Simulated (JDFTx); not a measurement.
## Single-point calculation at one volume of an equation of state of PbSe

- system: PbSe (2 atoms in the cell)
- method: Kohn-Sham DFT of a periodic cell, PBEsol, PseudoDojo-SR-PBEsol-0.4.1-standard, no spin polarisation (JDFTx 1.7.0 (patched build))

The structure derives from an entry of the Crystallography Open Database. It belongs to a series of runs on one base structure; here: volume scaled by 1.02.

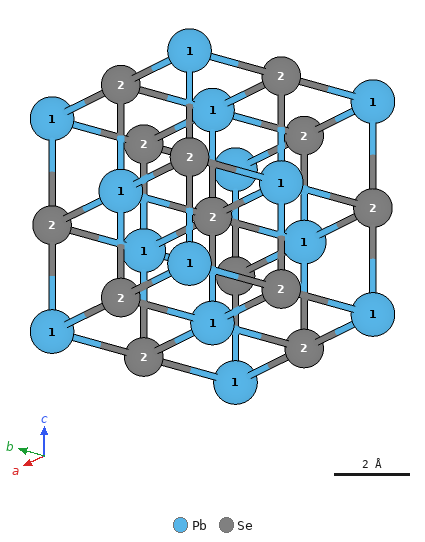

Fig. 1: The structure as given in the input (ball-and-stick view of the cell 4 times as large as that of the calculation, set on its symmetry axes, seen at an oblique angle; atoms are numbered from 1 in the order of the input). An atom can appear more than once, as a periodic image. Near neighbours in the periodic cell (some may lie outside the picture): Pb has 6 Se at 3.08 Å; Se has 6 Pb at 3.08 Å.

### Input
```
lattice \
    0.0000000000     3.0809197960     3.0809197960 \
    3.0809197960     0.0000000000     3.0809197960 \
    3.0809197960     3.0809197960     0.0000000000
latt-scale 1.889726124626 1.889726124626 1.889726124626
coords-type Lattice
ion Pb     0.0000000000     0.0000000000     0.0000000000 1
ion Se     0.5000000000     0.5000000000     0.5000000000 1

ion-species pseudo/Pb.upf
ion-species pseudo/Se.upf
elec-cutoff 43 344
elec-ex-corr gga-PBEsol
kpoint-folding 8 8 8
elec-smearing Fermi 0.0018374661
elec-n-bands 22
electronic-SCF nIterations 100 energyDiffThreshold 1e-09
electronic-minimize nIterations 30 energyDiffThreshold 1e-7
forces-output-coords Cartesian

dump-name run.$VAR
dump End Ecomponents EigStats BandEigs Kpoints Forces Stress ElecDensity Dtot KEdensity
```

Launched with:
```bash
jdftx -c 1 -i PbSe.in -o PbSe.out
```

### Output
```
*************** JDFTx 1.7.0 (patched build) ***************

Input parsed successfully to the following command list (including defaults):
[... the input with its defaults ...]

---------- Setting up symmetries ----------

Found 48 point-group symmetries of the bravais lattice
Found 48 space-group symmetries with basis
Applied RMS atom displacement 0 bohrs to make symmetries exact.

---------- Initializing the Grid ----------
R =
[            0      5.82209      5.82209  ]
[      5.82209            0      5.82209  ]
[      5.82209      5.82209            0  ]
unit cell volume = 394.701
G =
[  -0.539598   0.539598   0.539598  ]
[   0.539598  -0.539598   0.539598  ]
[   0.539598   0.539598  -0.539598  ]
Minimum fftbox size, Smin = [  72  72  72  ]
Chosen fftbox size, S = [  72  72  72  ]

---------- Initializing tighter grid for wavefunction operations ----------
R =
[            0      5.82209      5.82209  ]
[      5.82209            0      5.82209  ]
[      5.82209      5.82209            0  ]
unit cell volume = 394.701
G =
[  -0.539598   0.539598   0.539598  ]
[   0.539598  -0.539598   0.539598  ]
[   0.539598   0.539598  -0.539598  ]
Minimum fftbox size, Smin = [  52  52  52  ]
Chosen fftbox size, S = [  54  54  54  ]

---------- Exchange Correlation functional ----------
Initalized PBEsol GGA exchange.
Initalized PBEsol GGA correlation.

---------- Setting up pseudopotentials ----------
Width of ionic core gaussian charges (only for fluid interactions / plotting) set to 0

Reading pseudopotential file 'pseudo/Pb.upf':
  'Pb' pseudopotential, 'PBESOL' functional
  Generated using ONCVPSP code by D. R. Hamann
  14 valence electrons, 3 orbitals, 6 projectors, 1001 radial grid points, with lMax = 2
    5D    l: 2   occupation: 10.0   eigenvalue: -0.777665
    6S    l: 0   occupation:  2.0   eigenvalue: -0.444510
    6P    l: 1   occupation:  2.0   eigenvalue: -0.129233
  Core radius for overlap checks: 2.30 bohrs.

Reading pseudopotential file 'pseudo/Se.upf':
  'Se' pseudopotential, 'PBESOL' functional
  Generated using ONCVPSP code by D. R. Hamann
  16 valence electrons, 3 orbitals, 6 projectors, 1001 radial grid points, with lMax = 2
    3D    l: 2   occupation: 10.0   eigenvalue: -1.952113
    4S    l: 0   occupation:  2.0   eigenvalue: -0.635470
    4P    l: 1   occupation:  4.0   eigenvalue: -0.239251
  Core radius for overlap checks: 1.83 bohrs.

Initialized 2 species with 2 total atoms.

Folded 1 k-points by 8x8x8 to 512 k-points.

---------- Setting up k-points, bands, fillings ----------
Reduced to 29 k-points under symmetry.
Computing the number of bands and number of electrons
Calculating initial fillings.
nElectrons:  30.000000   nBands: 22   nStates: 29

----- Setting up reduced wavefunction bases (one per k-point) -----
average nbasis = 5318.174 , ideal nbasis = 5315.749

---------- Setting up ewald sum ----------
Optimum gaussian width for ewald sums = 2.644295 bohr.
Real space sum over 1331 unit cells with max indices [  5  5  5  ]
Reciprocal space sum over 2197 terms with max indices [  6  6  6  ]

---------- Allocating electronic variables ----------
Initializing wave functions:  linear combination of atomic orbitals
Note: number of bands (22) exceeds available atomic orbitals (18)
Pb pseudo-atom occupations:   s ( 2 )  p ( 2 )  d ( 10 )
Se pseudo-atom occupations:   s ( 2 )  p ( 4 )  d ( 10 )
	FillingsUpdate:  mu: +0.367082159  nElectrons: 30.000000
LCAOMinimize: Iter:   0  F: -171.7552324774441672  |grad|_K:  2.369e-03  alpha:  1.000e+00
	FillingsUpdate:  mu: +0.353745919  nElectrons: 30.000000
LCAOMinimize: Iter:   1  F: -171.7735343833149670  |grad|_K:  3.910e-04  alpha:  3.747e-01  linmin: -2.191e-01  cgtest:  9.201e-01
LCAOMinimize: Encountered beta<0, resetting CG.
	FillingsUpdate:  mu: +0.351523281  nElectrons: 30.000000
LCAOMinimize: Iter:   2  F: -171.7739894234965448  |grad|_K:  9.446e-06  alpha:  4.253e-01  linmin:  2.358e-01  cgtest: -6.428e-01
	FillingsUpdate:  mu: +0.351525858  nElectrons: 30.000000
LCAOMinimize: Iter:   3  F: -171.7739897577100976  |grad|_K:  6.532e-06  alpha:  9.427e-01  linmin: -2.097e-05  cgtest:  6.766e-01
	FillingsUpdate:  mu: +0.351561790  nElectrons: 30.000000
LCAOMinimize: Iter:   4  F: -171.7739898820539679  |grad|_K:  7.762e-08  alpha:  4.154e-01  linmin:  7.038e-03  cgtest: -2.880e-02
LCAOMinimize: Converged (|Delta F|<1.000000e-06 for 2 iters).

-------- Electronic minimization -----------
Will mix electronic density at each iteration.
	FillingsUpdate:  mu: +0.351561790  nElectrons: 30.000000
	FillingsUpdate:  mu: +0.337641659  nElectrons: 30.000000
SCF: Cycle:  0   F: -171.800358481198032   dF: -2.637e-02   |Residual|: 3.100e-02   |deigs|: 1.208e-01
	FillingsUpdate:  mu: +0.335479203  nElectrons: 30.000000
SCF: Cycle:  1   F: -171.802327355918038   dF: -1.969e-03   |Residual|: 1.004e-02   |deigs|: 1.097e-02
	FillingsUpdate:  mu: +0.335012607  nElectrons: 30.000000
SCF: Cycle:  2   F: -171.802396685343155   dF: -6.933e-05   |Residual|: 3.699e-03   |deigs|: 2.753e-03
	FillingsUpdate:  mu: +0.335143421  nElectrons: 30.000000
SCF: Cycle:  3   F: -171.802399851523148   dF: -3.166e-06   |Residual|: 6.250e-04   |deigs|: 3.049e-04
	FillingsUpdate:  mu: +0.335179796  nElectrons: 30.000000
SCF: Cycle:  4   F: -171.802400244888673   dF: -3.934e-07   |Residual|: 2.191e-04   |deigs|: 1.172e-04
	FillingsUpdate:  mu: +0.335212020  nElectrons: 30.000000
SCF: Cycle:  5   F: -171.802400370690066   dF: -1.258e-07   |Residual|: 7.179e-05   |deigs|: 1.007e-04
	FillingsUpdate:  mu: +0.335225329  nElectrons: 30.000000
SCF: Cycle:  6   F: -171.802400391676997   dF: -2.099e-08   |Residual|: 1.958e-05   |deigs|: 5.361e-05
	FillingsUpdate:  mu: +0.335224680  nElectrons: 30.000000
SCF: Cycle:  7   F: -171.802400400509583   dF: -8.833e-09   |Residual|: 6.651e-06   |deigs|: 1.217e-04
	FillingsUpdate:  mu: +0.335225127  nElectrons: 30.000000
SCF: Cycle:  8   F: -171.802400402343920   dF: -1.834e-09   |Residual|: 1.777e-06   |deigs|: 5.276e-05
	FillingsUpdate:  mu: +0.335225089  nElectrons: 30.000000
SCF: Cycle:  9   F: -171.802400403315517   dF: -9.716e-10   |Residual|: 1.573e-06   |deigs|: 6.507e-05
	FillingsUpdate:  mu: +0.335225105  nElectrons: 30.000000
SCF: Cycle: 10   F: -171.802400403478657   dF: -1.631e-10   |Residual|: 1.125e-06   |deigs|: 2.157e-05
SCF: Converged (|Delta E|<1.000000e-09 for 2 iters).

Setting wave functions to eigenvectors of Hamiltonian

# Stress tensor in Cartesian coordinates [Eh/a0^3]:
[  4.98287e-05            0            0  ]
[            0  4.98287e-05            0  ]
[            0            0  4.98287e-05  ]

# Ionic positions in lattice coordinates:
ion Pb   0.000000000000000   0.000000000000000   0.000000000000000 1
ion Se   0.500000000000000   0.500000000000000   0.500000000000000 1

# Forces in Cartesian coordinates:
force Pb  -0.000000000000000   0.000000000000000  -0.000000000000000 1
force Se  -0.000000000000000   0.000000000000000   0.000000000000000 1

# Energy components:
   Eewald =     -109.9500332023876865
       EH =       50.3705066205877330
     Eloc =     -134.0313911732594363
      Enl =      -66.8883643501110470
      Exc =      -43.7705627786107314
 Exc_core =       19.6151884996994177
       KE =      112.8522691660695898
-------------------------------------
     Etot =     -171.8023872180121714
       TS =        0.0000131854664940
-------------------------------------
        F =     -171.8024004034786572

IonicMinimize: Iter:   0  F: -171.802400403478657  |grad|_K:       -nan
IonicMinimize: None of the convergence criteria satisfied after 0 iterations.

#--- Lowdin population analysis ---
# oxidation-state Pb +0.370
# oxidation-state Se -0.330

Dumping 'run.eigStats' ...
	eMin: -1.404770 at state 20 ( [ +0.000000 +0.500000 +0.500000 ] spin 0 )
	HOMO: +0.330190 at state 4 ( [ +0.000000 +0.000000 +0.500000 ] spin 0 )
	mu  : +0.335225
	LUMO: +0.340256 at state 4 ( [ +0.000000 +0.000000 +0.500000 ] spin 0 )
	eMax: +0.799642 at state 27 ( [ +0.125000 +0.500000 -0.375000 ] spin 0 )
	HOMO-LUMO gap: +0.010066
	Optical gap  : +0.010066 at state 4 ( [ +0.000000 +0.000000 +0.500000 ] spin 0 )
Done!
```

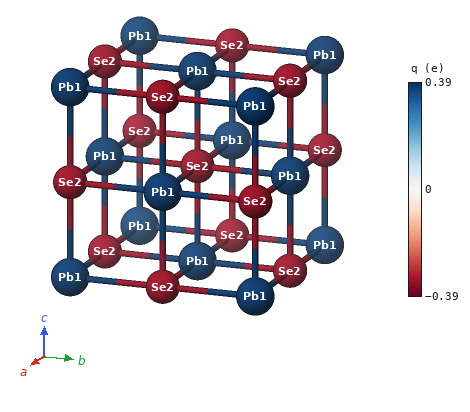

Fig. 2: Löwdin charges, as the colour of each atom (ball-and-stick view of the cell 4 times as large as that of the calculation, set on its symmetry axes, seen at an oblique angle; atoms are numbered from 1 in the order of the input). By element: Pb +0.37 and Se −0.33 e.

### Key numbers

- outcome: converged
- space group (tolerance 0.01 Å): Fm-3m (225)
- electrons treated: 30
- free energy: −4674.9815 eV
- Fermi energy: 9.122 eV
- gap on the k-point mesh: 0.27 eV
- pressure: −1.47 GPa
- largest force (length of the vector): under 0.001 eV/Å
- hardware: 1 thread of AMD EPYC (Zen 5), 32 GiB of memory available, shared host
- wall time: 65 s
- peak memory: 0.23 GiB

### Remarks

Spin–orbit coupling is left out, which matters for Pb.
